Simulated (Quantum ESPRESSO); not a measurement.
# CaF2 (Fluorite): potentials for phonons

Wanted: the same phonon run on CaF2 (Fluorite) at several levels.

Method: DFT LDA, scalar-relativistic, plane waves, PseudoDojo norm-conserving pseudopotentials, in Quantum ESPRESSO 7.5.

Experimental background.

“Microwave characterisation of CaF2 at cryogenic temperatures using a dielectric resonator technique” (2012, arxiv:1209.0110) reports for CaF2, fluorite, by TE011 dielectric resonator (Bridgman-grown crystal machined into a cylinder, 81 K): static dielectric constant (real relative permittivity at 29.25 GHz, 81 K) 6.505 ± 0.026 [Microwave value at 29.25 GHz; uncertainty dominated by sample dimensions].

## (1) Set-up

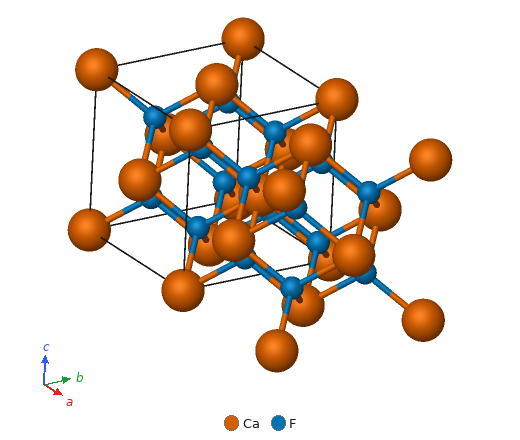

The cell as given, from a free direction (calcium orange, fluorine blue). 2×1×1 cells are drawn. This picture shows the conventional cell, with its axes. Some periodic images of atoms are drawn too.

## (2) A probe with smearing

A cheap run with smearing and empty bands tells whether the crystal has a gap, which decides between fixed occupations and smearing later on.

File probe.in:

```
 &control
    calculation='scf',
    prefix='x',
    outdir='./tmp',
    pseudo_dir='./pseudo',
    tprnfor=.true.,
    tstress=.true.,
    verbosity='high',
 /
 &system
    ibrav=0,
    nat=3,
    ntyp=2,
    ecutwfc=84.0,
    occupations='smearing',
    smearing='gaussian',
    degauss=0.01,
 /
 &electrons
    conv_thr=1.0d-07,
    mixing_beta=0.7,
    electron_maxstep=100,
 /
ATOMIC_SPECIES
 Ca     40.0780  Ca.upf
 F      18.9984  F.upf
CELL_PARAMETERS angstrom
     0.000000000    2.731000000    2.731000000
     2.731000000    0.000000000    2.731000000
     2.731000000    2.731000000    0.000000000
ATOMIC_POSITIONS crystal
 Ca     0.000000000   0.000000000   0.000000000
 F      0.250000000   0.250000000   0.250000000
 F      0.750000000   0.750000000   0.750000000
K_POINTS automatic
 6 6 6 0 0 0
```

Run with:

```
$ OMP_NUM_THREADS=1 mpirun -n 4 pw.x -nk 4 -in probe.in > probe.out
```

Output:

```text
[banners, grids, parts of the stress and lines that vanish by symmetry left out]
Program PWSCF v.7.5
     Message from routine setup:
     using ibrav=0 with symmetry is DISCOURAGED, use correct ibrav instead
[...]
kinetic-energy cutoff     =      84.0000  Ry
     charge density cutoff     =     336.0000  Ry
     scf convergence threshold =      1.0E-07
[...]
Exchange-correlation= SLA  PW   NOGX NOGC
                           (   1   4   0   0   0   0   0)
[...]
48 Sym. Ops., with inversion, found
[...]
(     0          1          0      )
                  (     0          0          1      )
[...]
( -0.0000000  1.0000000  0.0000000 )
                  ( -0.0000000  0.0000000  1.0000000 )
[...]
(     1          0         -1      )
                  (     0          0         -1      )
[...]
(    -1          1          0      )
                  (     0          1         -1      )
[...]
( -1.0000000  0.0000000 -0.0000000 )
                  ( -0.0000000  1.0000000 -0.0000000 )
[...]
number of k points=    16  Gaussian smearing, width (Ry)=  0.0100
[...]
End of self-consistent calculation
[...]
the Fermi energy is     9.3546 ev
!    total energy              =    -176.20077868 Ry
[...]
convergence has been achieved in   8 iterations
[...]
atom    1 type  1   force =     0.00000000    0.00000000    0.00000000
     atom    2 type  2   force =    -0.00000000   -0.00000000    0.00000000
     atom    3 type  2   force =    -0.00000000    0.00000000    0.00000000
[...]
Total force =     0.000000     Total SCF correction =     0.000000
[...]
total   stress  (Ry/bohr**3)                   (kbar)     P=      -67.52
[...]
XML data file, charge density, pseudopotentials, collected wavefunctions

   JOB DONE.
```

The job ended after 3.2 s (4 MPI ranks of Intel Xeon 6975P-C (Granite Rapids), shared host).

Read from the output:

```
volume per atom   : 13.58 Å³
pressure          : -6.752 GPa
gap on the k-mesh : 6.947 eV
```

A gap of 6.9 eV opens on this mesh, so the crystal is taken as an insulator; the start stands at -6.8 GPa.

## (3) Relaxing the cell and atoms

The relaxation runs at a cutoff a fifth above that of the response, since stress converges more slowly with the basis than frequencies do. Forces and stress are brought to rest with tight thresholds.

File relax.in:

```
 &control
    calculation='vc-relax',
    prefix='x',
    outdir='./tmp',
    pseudo_dir='./pseudo',
    tprnfor=.true.,
    tstress=.true.,
    forc_conv_thr=2.0d-05,
    etot_conv_thr=1.0d-07,
    nstep=40,
 /
 &system
    ibrav=0,
    nat=3,
    ntyp=2,
    ecutwfc=101,
    occupations='fixed',
    nbnd=14,
 /
 &electrons
    conv_thr=1.0d-11,
    mixing_beta=0.7,
    electron_maxstep=100,
 /
 &ions
 /
 &cell
    press_conv_thr=0.2,
 /
ATOMIC_SPECIES
 Ca     40.0780  Ca.upf
 F      18.9984  F.upf
CELL_PARAMETERS angstrom
     0.000000000    2.731000000    2.731000000
     2.731000000    0.000000000    2.731000000
     2.731000000    2.731000000    0.000000000
ATOMIC_POSITIONS crystal
 Ca     0.000000000   0.000000000   0.000000000
 F      0.250000000   0.250000000   0.250000000
 F      0.750000000   0.750000000   0.750000000
K_POINTS automatic
 6 6 6 0 0 0
```

Run with:

```
$ OMP_NUM_THREADS=1 mpirun -n 4 pw.x -nk 4 -in relax.in > relax.out
```

Output:

```text
[banners, grids, parts of the stress and lines that vanish by symmetry left out]
[banner, memory and clock lines left out]
Program PWSCF v.7.5

[...]
kinetic-energy cutoff     =     101.0000  Ry
     charge density cutoff     =     404.0000  Ry
     scf convergence threshold =      1.0E-11
[...]
energy convergence thresh.=      1.0E-07
     force convergence thresh. =      2.0E-05
     press convergence thresh. =      2.0E-01
     Exchange-correlation= SLA  PW   NOGX NOGC
                           (   1   4   0   0   0   0   0)
[...]
48 Sym. Ops., with inversion, found
[...]
number of k points=    16
[...]
End of self-consistent calculation
[...]
highest occupied, lowest unoccupied level (ev):     2.9672    9.9147
!    total energy              =    -176.20082588 Ry
[...]
convergence has been achieved in  11 iterations
[...]
atom    1 type  1   force =    -0.00000000    0.00000000    0.00000000
     atom    2 type  2   force =     0.00000000   -0.00000000    0.00000000
     atom    3 type  2   force =    -0.00000000    0.00000000   -0.00000000
     Total force =     0.000000     Total SCF correction =     0.000000
[...]
total   stress  (Ry/bohr**3)                   (kbar)     P=      -67.04
[...]
number of bfgs steps    =   0
[...]
CELL_PARAMETERS (angstrom)
[...]
ATOMIC_POSITIONS (crystal)
Ca               0.0000000000       -0.0000000000       -0.0000000000
F                0.2500000000        0.2500000000        0.2500000000
F                0.7500000000        0.7500000000        0.7500000000
[...]
New effective cutoffs (rho, wfc):  412.52  103.34
[...]
End of self-consistent calculation
[...]
highest occupied, lowest unoccupied level (ev):     3.3076   10.4606
!    total energy              =    -176.20426147 Ry
[...]
convergence has been achieved in   7 iterations
[...]
atom    1 type  1   force =     0.00000000   -0.00000000   -0.00000000
     atom    2 type  2   force =     0.00000000   -0.00000000    0.00000000
     atom    3 type  2   force =    -0.00000000    0.00000000   -0.00000000
     Total force =     0.000000     Total SCF correction =     0.000000
[...]
total   stress  (Ry/bohr**3)                   (kbar)     P=      -40.87
[...]
number of bfgs steps    =   1
[...]
CELL_PARAMETERS (angstrom)
[...]
ATOMIC_POSITIONS (crystal)
Ca               0.0000000000       -0.0000000000       -0.0000000000
[...]
New effective cutoffs (rho, wfc):  426.90  106.94
[...]
End of self-consistent calculation
[...]
highest occupied, lowest unoccupied level (ev):     3.8427   11.3137
!    total energy              =    -176.20588839 Ry
[...]
convergence has been achieved in   9 iterations
[...]
atom    1 type  1   force =     0.00000000    0.00000000   -0.00000000
     atom    2 type  2   force =     0.00000000    0.00000000    0.00000000
     atom    3 type  2   force =     0.00000000    0.00000000   -0.00000000
     Total force =     0.000000     Total SCF correction =     0.000000
[...]
total   stress  (Ry/bohr**3)                   (kbar)     P=        7.23
[...]
number of bfgs steps    =   2
[...]
CELL_PARAMETERS (angstrom)
[...]
ATOMIC_POSITIONS (crystal)
[...]
New effective cutoffs (rho, wfc):  424.75  106.40
[...]
End of self-consistent calculation
[...]
highest occupied, lowest unoccupied level (ev):     3.7621   11.1854
!    total energy              =    -176.20593129 Ry
[...]
convergence has been achieved in   8 iterations
[...]
atom    1 type  1   force =    -0.00000000    0.00000000    0.00000000
     atom    2 type  2   force =     0.00000000    0.00000000    0.00000000
     atom    3 type  2   force =     0.00000000    0.00000000   -0.00000000
     Total force =     0.000000     Total SCF correction =     0.000000
[...]
total   stress  (Ry/bohr**3)                   (kbar)     P=       -0.58
[...]
number of bfgs steps    =   3
[...]
CELL_PARAMETERS (angstrom)
[...]
ATOMIC_POSITIONS (crystal)
[...]
New effective cutoffs (rho, wfc):  424.91  106.44
[...]
End of self-consistent calculation
[...]
highest occupied, lowest unoccupied level (ev):     3.7680   11.1949
!    total energy              =    -176.20593158 Ry
[...]
convergence has been achieved in   5 iterations
[...]
atom    1 type  1   force =    -0.00000000    0.00000000    0.00000000
     atom    2 type  2   force =    -0.00000000    0.00000000    0.00000000
     atom    3 type  2   force =     0.00000000   -0.00000000   -0.00000000
     Total force =     0.000000     Total SCF correction =     0.000000
[...]
total   stress  (Ry/bohr**3)                   (kbar)     P=       -0.01
[...]
number of bfgs steps    =   4
[...]
small trust_radius: resetting bfgs history
[...]
CELL_PARAMETERS (angstrom)
[...]
ATOMIC_POSITIONS (crystal)
[...]
New effective cutoffs (rho, wfc):  424.91  106.44
[...]
End of self-consistent calculation
[...]
highest occupied, lowest unoccupied level (ev):     3.7681   11.1950
!    total energy              =    -176.20593158 Ry
[...]
convergence has been achieved in   2 iterations
[...]
atom    1 type  1   force =     0.00000000   -0.00000000   -0.00000000
     atom    2 type  2   force =    -0.00000000    0.00000000    0.00000000
     atom    3 type  2   force =    -0.00000000   -0.00000000    0.00000000
     Total force =     0.000000     Total SCF correction =     0.000000
[...]
total   stress  (Ry/bohr**3)                   (kbar)     P=       -0.00
[...]
bfgs converged in   6 scf cycles and   5 bfgs steps
[...]
End of BFGS Geometry Optimization
     Final enthalpy           =    -176.2059315784 Ry
     File ./tmp/x.bfgs deleted, as requested
[...]
CELL_PARAMETERS (angstrom)
[...]
ATOMIC_POSITIONS (crystal)
[...]
F                0.2500000000        0.2500000000        0.2500000000
F                0.7500000000        0.7500000000        0.7500000000
[...]
Final scf calculation at the relaxed structure.
[...]
kinetic-energy cutoff     =     101.0000  Ry
     charge density cutoff     =     404.0000  Ry
     scf convergence threshold =      1.0E-13
[...]
press convergence thresh. =      2.0E-01
     Exchange-correlation= SLA  PW   NOGX NOGC
                           (   1   4   0   0   0   0   0)
[...]
48 Sym. Ops., with inversion, found
[...]
number of k points=    16
[...]
c_bands:  1 eigenvalues not converged
     c_bands:  1 eigenvalues not converged
[...]
End of self-consistent calculation
[...]
highest occupied, lowest unoccupied level (ev):     3.7681   11.1950
!    total energy              =    -176.20592231 Ry
[...]
convergence has been achieved in  11 iterations
[...]
atom    1 type  1   force =     0.00000000   -0.00000000    0.00000000
     atom    2 type  2   force =    -0.00000000    0.00000000   -0.00000000
     atom    3 type  2   force =     0.00000000   -0.00000000    0.00000000
     Total force =     0.000000     Total SCF correction =     0.000000
[...]
total   stress  (Ry/bohr**3)                   (kbar)     P=       -0.08
[...]
XML data file, charge density, pseudopotentials, collected wavefunctions
```

It took 18 s on 4 MPI ranks.

Step by step:

| step | energy less that of the first step (eV) | largest force (eV/Å) | pressure (GPa) | volume (Å³) |
| --- | --- | --- | --- | --- |
| 1 | 0.0000 | 0.0000 | -6.70 | 40.74 |
| 2 | -0.0467 | 0.0000 | -4.09 | 39.36 |
| 3 | -0.0689 | 0.0000 | 0.72 | 37.39 |
| 4 | -0.0695 | 0.0000 | -0.06 | 37.67 |
| 5 | -0.0695 | 0.0000 | 0.00 | 37.65 |
| 6 | -0.0695 | 0.0000 | 0.00 | 37.65 |
| 7 | -0.0693 | 0.0000 | -0.01 | 37.65 |

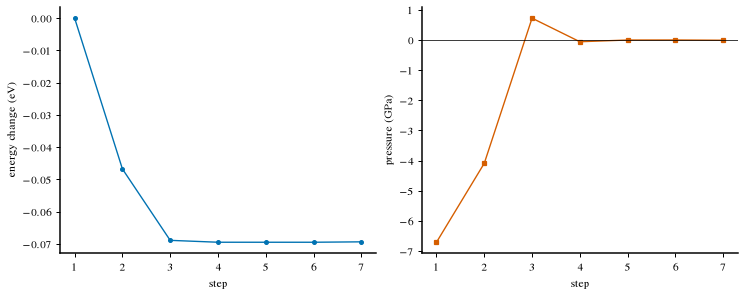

Energy and pressure along the relaxation.

| conventional cell, symmetrised | before | after | change |
| --- | --- | --- | --- |
| a (Å) | 5.462 | 5.320 | -2.6 % |
| b (Å) | 5.462 | 5.320 | -2.6 % |
| c (Å) | 5.462 | 5.320 | -2.6 % |
| volume (Å³/atom) | 13.58 | 12.55 | -7.6 % |

Final coordinates:

```xyz
3
Lattice="0.0000 2.6602 2.6602 2.6602 0.0000 2.6602 2.6602 2.6602 0.0000" Properties=species:S:1:pos:R:3 pbc="T T T"
Ca    0.0000    0.0000    0.0000
F     1.3301    1.3301    1.3301
F     3.9903    3.9903    3.9903
```

The last row of the table of steps is pw.x's closing run on a basis chosen anew for the final cell, so its energy can jump.

Read from the output:

```
volume per atom   : 12.55 Å³
pressure          : -0.008 GPa
gap on the k-mesh : 7.427 eV
```

The volume changes by -7.6 % from the cell with which this run began.

## (4) Self-consistent run for the response

Perturbation theory inherits every error of the wavefunctions, so the threshold is set near the limit of the arithmetic. With a gap, occupations are fixed, which also allows the response to an electric field.

File scf.in:

```
 &control
    calculation='scf',
    prefix='x',
    outdir='./tmp',
    pseudo_dir='./pseudo',
    tprnfor=.true.,
    tstress=.true.,
 /
 &system
    ibrav=0,
    nat=3,
    ntyp=2,
    ecutwfc=84.0,
    occupations='fixed',
    nbnd=14,
 /
 &electrons
    conv_thr=1.0d-12,
    mixing_beta=0.7,
    electron_maxstep=100,
 /
ATOMIC_SPECIES
 Ca     40.0780  Ca.upf
 F      18.9984  F.upf
CELL_PARAMETERS angstrom
     0.000000000    2.660210957    2.660210957
     2.660210957    0.000000000    2.660210957
     2.660210957    2.660210957    0.000000000
ATOMIC_POSITIONS crystal
 Ca     0.000000000   0.000000000   0.000000000
 F      0.250000000   0.250000000   0.250000000
 F      0.750000000   0.750000000   0.750000000
K_POINTS automatic
 6 6 6 0 0 0
```

Run with:

```
$ OMP_NUM_THREADS=1 mpirun -n 4 pw.x -nk 4 -in scf.in > scf.out
```

Output:

```text
[banners, grids, parts of the stress and lines that vanish by symmetry left out]
[banner, memory and clock lines left out]
Program PWSCF v.7.5

[...]
kinetic-energy cutoff     =      84.0000  Ry
     charge density cutoff     =     336.0000  Ry
     scf convergence threshold =      1.0E-12
[...]
Exchange-correlation= SLA  PW   NOGX NOGC
                           (   1   4   0   0   0   0   0)
[...]
48 Sym. Ops., with inversion, found
[...]
number of k points=    16
[...]
End of self-consistent calculation
[...]
highest occupied, lowest unoccupied level (ev):     3.7680   11.1950
!    total energy              =    -176.20587441 Ry
[...]
convergence has been achieved in  13 iterations
[...]
atom    1 type  1   force =     0.00000000   -0.00000000    0.00000000
     atom    2 type  2   force =     0.00000000    0.00000000    0.00000000
     atom    3 type  2   force =     0.00000000    0.00000000    0.00000000
     Total force =     0.000000     Total SCF correction =     0.000000
[...]
total   stress  (Ry/bohr**3)                   (kbar)     P=       -0.11
[...]
XML data file, charge density, pseudopotentials, collected wavefunctions
```

The job ended after 5.4 s (4 MPI ranks; 16 s of CPU time).

This step gave:

```yaml
pressure: -0.01100 GPa
```

The cell stands at -0.011 GPa, close enough for phonons.

[end of part 1 of 3]

[Host names and launcher messages were left out of these logs when they were recorded.]

[Logs are printed without paths, hosts, clocks, repeated set-up lines and the standing remarks that a program may print on its own settings, such as how far it seeks lower states.]

[Hosts, paths, dates, database ids (printed as entryN), source tags and the programs' standing remarks are cut or masked in the printed files.]
